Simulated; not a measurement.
## Mg_Li in LiF (Fm-3m): charge-transition levels and formation energies

Aim: at which Fermi levels does Mg_Li in LiF (Fm-3m) change its charge? The model is a cell of 54 host atoms with 1 Li taken out and 1 Mg put in.

Calculated with an electronic-structure code; place-levels on PBEsol runs: charge-transition levels and formation energies with image-charge correction and potential alignment at the atomic sites; PAW set soft_1.

### Step 1. The starting structure

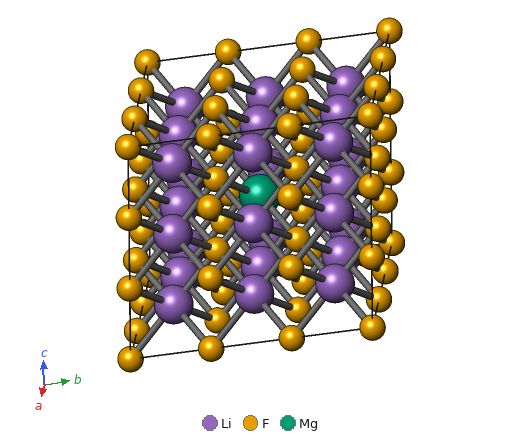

The cell as given, slightly off an axis (lithium purple, fluorine orange, magnesium teal). Bonds to atoms that aren't drawn are left out. Some periodic images of atoms are drawn too.

The cell holds 54 atoms: 26 Li, 27 F and 1 Mg. Cell: a = 8.499 Å, b = 8.499 Å, c = 8.499 Å, α = 60.0°, β = 60.0°, γ = 60.0°. It derives from LiF (space group Fm-3m). Nearest the centre at fractional (0.667, 0.667, 0.333): Mg51 at 0.00 Å, F28 at 2.00 Å, F34 at 2.00 Å, F32 at 2.00 Å, F44 at 2.00 Å, F46 at 2.00 Å, F50 at 2.00 Å, Li13 at 2.83 Å.

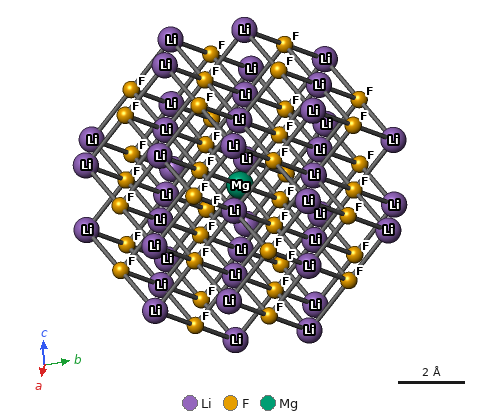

The atoms within 5 Å of the centre.

Known beforehand: the electronic dielectric constant, 2.09, and the static one, 9.46, from a response run on this crystal (DFPT, PBEsol) at that run's own cell.

The cell's shortest repeat is 8.5 Å.

### Step 2. What was run first

Levels follow from differences of total energies between charge states, each relaxed by itself.

Random displacements of about 0.05 Å break the site symmetry at the start, so that the relaxation can reach a distorted minimum if there is one. Forces are taken at one point at (¼, ¼, ¼). The cell holds 1 electron more than the neutral one, with a uniform background that keeps it neutral on the whole.

The sampling was tested on the host first: at the k-points planned (1x1x1 shifted 0.25 0.25 0.25) its energy lies 0.006 eV an atom from the dense-mesh value, under the bound of 0.02 eV set for this test; that bounds the host's error, not the defect's.

One of the inputs; charge, spin and start change from state to state.

File qm1.relax/input.yaml:

```yaml
crystal:
  lattice:
    - [0.0, 6.00988155, 6.00988155]
    - [6.00988155, 0.0, 6.00988155]
    - [6.00988155, 6.00988155, 0.0]
  atoms:
    - { symbol: Li, position: [0.0, 0.0, 0.0] }
    - { symbol: F, position: [0.16666667, 0.16666667, 0.16666667] }
[... 6 atom lines left out ...]
    - { symbol: Li, position: [0.0, 0.33333333, 0.33333333] }
[... 3 atom lines left out ...]
    - { symbol: Li, position: [0.0, 0.66666667, 0.0] }
[... 1 atom line left out ...]
    - { symbol: Li, position: [0.0, 0.66666667, 0.33333333] }
[... 5 atom lines left out ...]
    - { symbol: Li, position: [0.33333333, 0.0, 0.33333333] }
[... 6 atom lines left out ...]
    - { symbol: F, position: [0.5, 0.5, 0.5] }
[... 3 atom lines left out ...]
    - { symbol: F, position: [0.5, 0.83333333, 0.16666667] }
    - { symbol: Li, position: [0.33333333, 0.66666667, 0.33333333] }
    - { symbol: F, position: [0.5, 0.83333333, 0.5] }
    - { symbol: Li, position: [0.33333333, 0.66666667, 0.66666667] }
[... 1 atom line left out ...]
    - { symbol: Li, position: [0.66666667, 0.0, 0.0] }
[... 1 atom line left out ...]
    - { symbol: Li, position: [0.66666667, 0.0, 0.33333333] }
    - { symbol: F, position: [0.83333333, 0.16666667, 0.5] }
[... 3 atom lines left out ...]
    - { symbol: F, position: [0.83333333, 0.5, 0.16666667] }
    - { symbol: Li, position: [0.66666667, 0.33333333, 0.33333333] }
    - { symbol: F, position: [0.83333333, 0.5, 0.5] }
    - { symbol: Li, position: [0.66666667, 0.33333333, 0.66666667] }
[... 1 atom line left out ...]
    - { symbol: Li, position: [0.66666667, 0.66666667, 0.0] }
    - { symbol: F, position: [0.83333333, 0.83333333, 0.16666667] }
    - { symbol: Mg, position: [0.66666667, 0.66666667, 0.33333333] }
[... 1 atom line left out ...]
    - { symbol: Li, position: [0.66666667, 0.66666667, 0.66666667] }
    - { symbol: F, position: [0.83333333, 0.83333333, 0.83333333] }
  host:
    repeats: [3, 3, 3]
    atoms:
      - { symbol: Li, position: [0.0, 0.0, 0.0] }
      - { symbol: F, position: [0.5, 0.5, 0.5] }
total_charge: -1
basis:
  ecutwfc: 420
  xc_grid: 2
hamiltonian:
  xc: pbesol
  pseudopotentials: { kind: paw, paw: { folder: soft_1 }, xc_functional: pbe }
kpoints:
  mp_grid: { grid: [1, 1, 1], shift: [0.25, 0.25, 0.25] }
scf:
  occupations: { method: fixed }
  max_iter: 80
output:
  forces: true
  charged_corrections:
    epsilon: 2.09
    static_epsilon: 9.46
    defect_position: [0.666667, 0.666667, 0.333333]
relax:
  f_tol: 0.02
  max_steps: 80
  random_displacement: { amplitude: 0.05, seed: 6235 }
checkpoint:
  write: "../qm1.relax.run"
  compress: false
  write_wavefunctions: true
  write_every: 100000
```

Started as:

```console
$ dft run input.yaml --threads 4 --pin off --max-ram 7536MiB --backend cpu --events-out ev --progress --plain --runs-dir out
```

Defect states can disperse in a cell of this size, so the energy is taken again at a 2×2×2 shifted mesh, on the relaxed structure.

The run of this state that the levels use, under PBEsol:

File qm1.point/input.yaml:

```yaml
crystal:
  checkpoint: "../qm1.relax.run"
  host: checkpoint
total_charge: -1
basis:
  ecutwfc: 420
  xc_grid: 2
hamiltonian:
  xc: pbesol
  pseudopotentials: { kind: paw, paw: { folder: soft_1 }, xc_functional: pbe }
kpoints:
  mp_grid: { grid: [2, 2, 2], shift: [0.5, 0.5, 0.5] }
scf:
  occupations: { method: fermi_dirac, width: 0.01 }
  max_iter: 80
output:
  forces: true
  eigenvalues: true
  charged_corrections:
    epsilon: 2.09
    static_epsilon: 9.46
    defect_position: [0.666667, 0.666667, 0.333333]
  eigenstates: { localisation: true }
  populations: true
  band_densities: [{ bands: [v1, v1] }, { bands: [c1, c1] }]
  write_density: true
  write_potential: true
  volumetric_format: npy
checkpoint:
  read: "../qm1.relax.run"
  write: "../qm1.point.run"
  compress: false
  write_wavefunctions: false
  write_every: 100000
```

Relaxations under PBEsol at one point at (¼, ¼, ¼); times on 4 threads of Arm Neoverse V1, shared host:

| charge | moment (μB) | occupations | outcome | steps | largest displacement against the far atoms (Å) | time |
| --- | --- | --- | --- | --- | --- | --- |
| −1 | 0 | fixed | converged | 6 | 0.27 | 22 s |
| 0 | 1 | fixed | converged | 4 | 0.07 | 30 s |
| +1 | 0 | fixed | converged | 4 | 0.08 | 15 s |

Single points under PBEsol at a 2×2×2 shifted mesh; times on 4 threads of Arm Neoverse V1, shared host:

| charge | moment (μB) | occupations | outcome | time |
| --- | --- | --- | --- | --- |
| −1 | 0 | fermi-dirac | converged | 29 s |
| 0 | 1 | fermi-dirac | converged | 69 s |
| +1 | 0 | fermi-dirac | converged | 30 s |

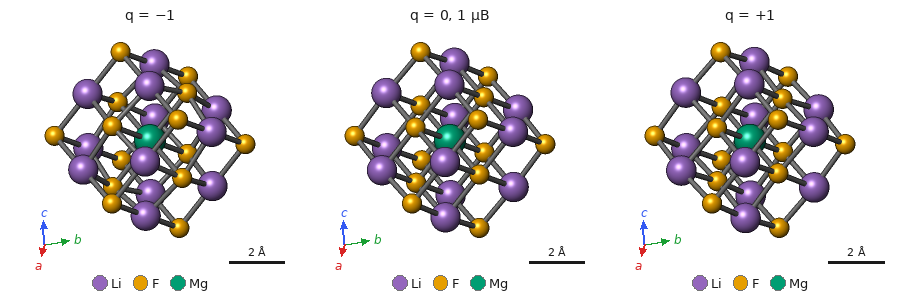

The structures near the centre after relaxation with PBEsol, by charge.

Distances (Å) from Mg51 to the nearest atoms after relaxation with PBEsol:

| charge | moment (μB) | 1. | 2. | 3. | 4. | 5. | 6. |
| --- | --- | --- | --- | --- | --- | --- | --- |
| −1 | 0 | F 2.27 | F 2.27 | F 2.27 | F 2.28 | F 2.28 | F 2.28 |
| 0 | 1 | F 2.06 | F 2.06 | F 2.06 | F 2.06 | F 2.06 | F 2.06 |
| +1 | 0 | F 1.97 | F 1.97 | F 1.97 | F 1.97 | F 1.97 | F 1.97 |

### Step 3. Levels against the band edges, PBEsol

A charged cell interacts with its images and the background, and its potential has another zero than the host's. place-levels removes the first by a point-charge model, screened by the static dielectric constant since the ions have relaxed around the charge, and the second by comparing potentials at atoms far from the defect.

The host is a run of the defect-free crystal in the same cutoffs, grids and k-points, so that basis and sampling errors cancel in part in the differences. The host is run in a cell of 2 atoms on a matching mesh. Its band edges are searched through the zone by a band path, so the gap is smaller than, or equal to, that on the mesh. Chemical potentials are energies per atom of Li (bcc) and Mg (hcp), run with the same functional and cutoff.

File levels.point.yaml:

```yaml
host:
  run: host.point.run
states: [qm1.point.run, q0_M1.point.run, qp1.point.run]
geometry_from:
  qm1.point.run: qm1.relax.run
  q0_M1.point.run: q0_M1.relax.run
  qp1.point.run: qp1.relax.run
chemical_potentials:
  Li:
    energy: -202.997011
    dataset: <sha256 of the dataset>
  Mg:
    energy: -1912.054729
    dataset: "<sha256 of the dataset>"
epsilon: 2.09
static_epsilon: 9.46
vertical:
  - { from: qm1.point.run, to: qm1.point_neutral.run }
  - { from: qp1.point.run, to: qp1.point_neutral.run }
```

Started as:

```console
$ dft place-levels levels.point.yaml -- --threads 4 --pin off --max-ram 7536MiB
```

Numbers of over 12 decimals in the logs are rounded to 6 here.

Log:

```text
[... repeated set-up lines and file paths are left out, and long positions are rounded to six places ...]
(+1/0) 8.758 eV above the valence edge, 0.299 eV under the conduction edge; not on the lower envelope
(0/-1) 8.543 eV above the valence edge, 0.514 eV under the conduction edge; not on the lower envelope
(+1/-1) 8.651 eV above the valence edge, 0.407 eV under the conduction edge: charges between them are lowest nowhere
formation energy of charge +1: -4.589 eV with the Fermi level at the valence edge
formation energy of charge 0: +4.169 eV with the Fermi level at the valence edge
formation energy of charge -1: +12.712 eV with the Fermi level at the valence edge
vertical -1 to 0: no energy, since no alignment is typed
  the change from vertical[0].from (qm1.point.run) to vertical[0].to (qm1.point_neutral.run): by its potential at epsilon 2.09 it stands at 0.666 0.667 0.334, with an rms radius of about 2.0 Å (1.2 1.2 1.2 Å across the planes of the cell's vectors); [...]
vertical +1 to 0: no energy, since no alignment is typed
  the change from vertical[1].from (qp1.point.run) to vertical[1].to (qp1.point_neutral.run): by its potential at epsilon 2.09 it stands at 0.666 0.667 0.334, with an rms radius of about 3.2 Å (1.8 1.8 1.8 Å across the planes of the cell's vectors); [...]
  edges by pbesol, gap 9.057 eV; the host is sampled to repeats of 17.00 Å
  the defect's cells are sampled to repeats of 17.00 Å, like sampling
  charge +1: -28891.7978 eV with its correction of +0.534 eV, at epsilon 9.46, aligned at sites: +0.2433 eV, mean over 21 atomic sites at or beyond 4.25 Å from the defect at [0.6667, 0.6667, 0.3333], with -0.000000 for the charge's moments and without [...]
  charge 0: +0.000 eV for its dipole among its images, +0.000 omitted
  charge -1: -28872.5028 eV with its correction of +0.074 eV, at epsilon 9.46, aligned at sites: +0.2166 eV, mean over 21 atomic sites at or beyond 4.25 Å from the defect at [0.6667, 0.6667, 0.3333], with +0.000000 for the charge's moments and without [...]
  of states[2] (qp1.point.run): it parts from the run at its places by a charge that spreads by about 1.8 Å along one vector (1.2 Å or more is wide), by its potential at epsilon 2.09, taken for that of held ions (one typed too small widens it), where the cell [...]
  of states[1] (q0_M1.point.run): its alignment with the host at atomic sites is doubtful: the cell is too small to show whether the defect's potential has decayed: take a larger one; [...]
  of states[0] (qm1.point.run): its alignment with the host at atomic sites is doubtful: the cell is too small to show whether the defect's potential has decayed: take a larger one
  of vertical[1].from (qp1.point.run): it parts from the run at its places by a charge that spreads by about 1.8 Å along one vector (1.2 Å or more is wide), by its potential at epsilon 2.09, taken for that of held ions (one typed too small widens it), where [...]
  of vertical[1].to (qp1.point_neutral.run): its moments are held at its close (magnetization.spin_locking), by a field of 0.163 eV a Bohr magneton, and its energy and levels are of the state that this holds: a run that lets them go can end lower
```

Wall time 0.32 s (4 threads of Arm Neoverse V1, shared host).

Levels between the charges placed, in eV above the valence top:

|  | gap (eV) | (+1/0) | (0/−1) |
| --- | --- | --- | --- |
| PBEsol | 9.06 | 8.76 | 8.54 |

Corrections by state:

| charge | moment (μB) | image terms and alignment (eV) | band filling (eV) | ε used | over the lowest of its charge, as the program ranks them, band filling apart (eV) |
| --- | --- | --- | --- | --- | --- |
| +1 | 0.0 | 0.534 | - | 9.46 | 0.000 |
| 0 | 1.0 | 0.000 | - | - | 0.000 |
| −1 | 0.0 | 0.074 | - | 9.46 | 0.000 |

The charged structures listed were also run neutral, and place-levels reads from each pair, by the potential or the spins, how wide the charge is by which they differ; that can be the carrier of either run.

| charge | rms radius (Å) | spread where it is widest against the cell (Å) | wide from (Å) | reading |
| --- | --- | --- | --- | --- |
| +1 | 3.2 | 1.82 | 1.20 | wide |
| −1 | 2.0 | 1.15 | 1.20 | narrow |

The neutral runs of these pairs need not share the spin of the lowest neutral state, and very wide values only mean spread over the cell.

From the program's caveats on the states, each cut to its opening words:

- charge +1: it parts from the run at its places by a charge that spreads by about 1.8 Å along one vector (1.2 Å or more is wide), by its potential at epsilon 2.09, taken [...]
- charge +1, 0 (1 μB), −1: its alignment with the host at atomic sites is doubtful: the cell is too small to show whether the defect's potential has decayed: take a larger one
- charge 0 (1 μB): its moments are held at its close (magnetization.spin_locking), by a field of 0.014 eV a Bohr magneton, and its energy and levels are of the state that this [...]

The host's formation energy from the elements is -2.957 eV per atom; it sets how far the chemical potentials can move.

Limit set by the element alone; other compounds of these elements are not counted. Chemical potentials from the elements' reference states: F 0.00 eV, Li -5.91 eV, Mg 0.00 eV. Formation energy by charge state (F-rich; gap 9.06 eV):

| charge | at valence top (eV) | at conduction bottom (eV) | correction included (eV) |
| --- | --- | --- | --- |
| +1 | -10.50 | -1.45 | 0.53 |
| 0 | -1.74 | -1.74 | 0.00 |
| −1 | 6.80 | -2.26 | 0.07 |

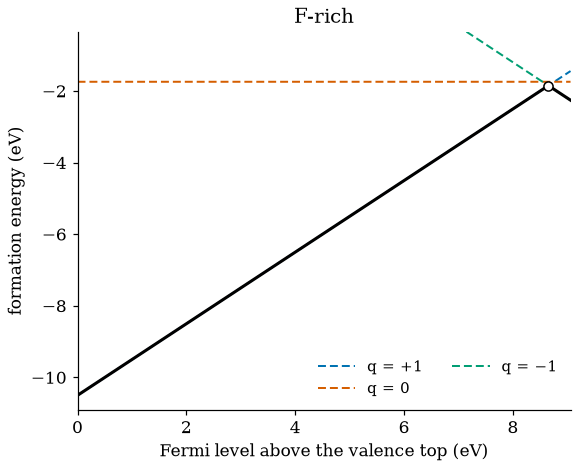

Formation energy against Fermi level; the thick line follows the lowest charge state and circles mark the transition levels.

Limit set by the element alone; other compounds of these elements are not counted. Chemical potentials from the elements' reference states: Li 0.00 eV, F -5.91 eV, Mg 0.00 eV. Formation energy by charge state (Li-rich; gap 9.06 eV):

| charge | at valence top (eV) | at conduction bottom (eV) | correction included (eV) |
| --- | --- | --- | --- |
| +1 | -4.59 | 4.47 | 0.53 |
| 0 | 4.17 | 4.17 | 0.00 |
| −1 | 12.71 | 3.65 | 0.07 |

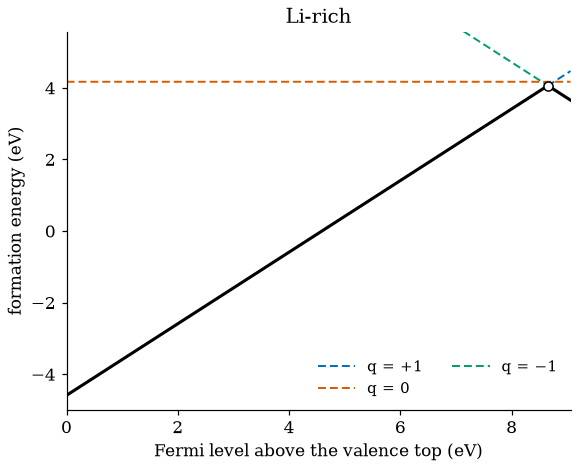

Formation energy against Fermi level; the thick line follows the lowest charge state and circles mark the transition levels.

### Step 4. The same at the relaxations' own k-points

The relaxations' own energies give the levels at their sampling, for comparison.

File levels.relax_mesh.yaml:

```yaml
host:
  run: host.relax.run
states: [qm1.relax.run, q0_M1.relax.run, qp1.relax.run]
chemical_potentials:
  Li:
    energy: -202.997011
    dataset: <sha256 of the dataset>
  Mg:
    energy: -1912.054729
    dataset: "<sha256 of the dataset>"
```

Started as:

```console
$ dft place-levels levels.relax_mesh.yaml -- --threads 4 --pin off --max-ram 7536MiB
```

Log:

```text
(+1/0) 8.525 eV above the valence edge, 0.524 eV under the conduction edge
(0/-1) 8.534 eV above the valence edge, 0.515 eV under the conduction edge
formation energy of charge +1: -4.577 eV with the Fermi level at the valence edge
formation energy of charge 0: +3.947 eV with the Fermi level at the valence edge
formation energy of charge -1: +12.481 eV with the Fermi level at the valence edge
  edges by pbesol, gap 9.049 eV; the host is sampled to repeats of 8.50 Å
[... the lines on each state left out ...]
```

Elapsed: 0.11 s, on 4 threads.

Levels between neighbouring charges, in eV above the valence top:

|  | gap (eV) | (+1/0) | (0/−1) |
| --- | --- | --- | --- |
| one point at (¼, ¼, ¼) | 9.05 | 8.52 | 8.53 |
| a 2×2×2 shifted mesh | 9.06 | 8.76 | 8.54 |

Going from one point at (¼, ¼, ¼) to a 2×2×2 shifted mesh moves the levels that carry no band-filling term by up to 0.23 eV and formation energies against the elements by up to 0.23 eV.

### Step 5. What came out

| Item | Value |
| --- | --- |
| gap of the host | 9.06 eV (PBEsol) |
| level (plus 1/0) | 8.76 eV above the valence top, not a change between lowest states |
| level (0/minus 1) | 8.54 eV above the valence top, not a change between lowest states |
| level (plus 1/minus 1) | 8.65 eV above the valence top |
| lowest of the charges placed, just above the valence top (0.02 eV) | +1 |
| lowest of the charges placed, just below the conduction bottom (0.02 eV) | −1 |
| lowest formation energy at mid-gap of the charges run, F-rich | -5.97 eV |
| lowest formation energy at mid-gap of the charges run, Li-rich | -0.06 eV |

What this shows: Of the charges placed (−1, 0 and +1), the lowest changes at 8.65 eV (+1/−1) above the valence top, in a gap of 9.06 eV. (+1/−1) passes over charge 0, which lies 0.11 eV above the two there; a lower structure or spin state of it, if missed, would change that. Charges above +1 and below −1 were not placed, so these runs say nothing of levels that involve them. States placed: +1 at 0 μB; 0 at 1 μB; −1 at 0 μB. Other spin states or structures, where not listed, weren't placed. Mg is taken at its element; compounds, which aren't counted here, bound the chemical potentials and would shift these formation energies. The lowest formation energy (F-rich) is negative across the gap, so the defect would form by itself: these chemical potentials lie beyond what competing compounds allow, or the host is unstable against it. Going from one point at (¼, ¼, ¼) to a 2×2×2 shifted mesh moves the levels that carry no band-filling term by up to 0.23 eV and formation energies against the elements by up to 0.23 eV. The program doubts the alignment of potentials for at least one state, a sign that the cell is small. Limits: the images are only 8.5 Å apart; PBEsol makes the gap too small and tends to spread out bound carriers; where a gas molecule sets a chemical potential or the host's formation energy, its binding is uncorrected; force components of up to 0.22 eV/Å remain in a run at the final settings.

[Logs are printed without paths, hosts, clocks, repeated set-up lines and the standing remarks that a program may print on its own settings, such as how far it seeks lower states.]

[Hosts, paths, dates, database ids (printed as entryN), source tags and the programs' standing remarks are cut or masked in the printed files.]

[Where a table of states has a column of steps, it counts the stored structures, which are thinned; the runs took as many ionic steps or more.]

[A defect's name tells the site on which it was built; relaxed atoms can leave that site.]

[For some hosts the program warned that the k-mesh of the response run may be too coarse for force constants and the static dielectric constant; such warnings are not shown here.]
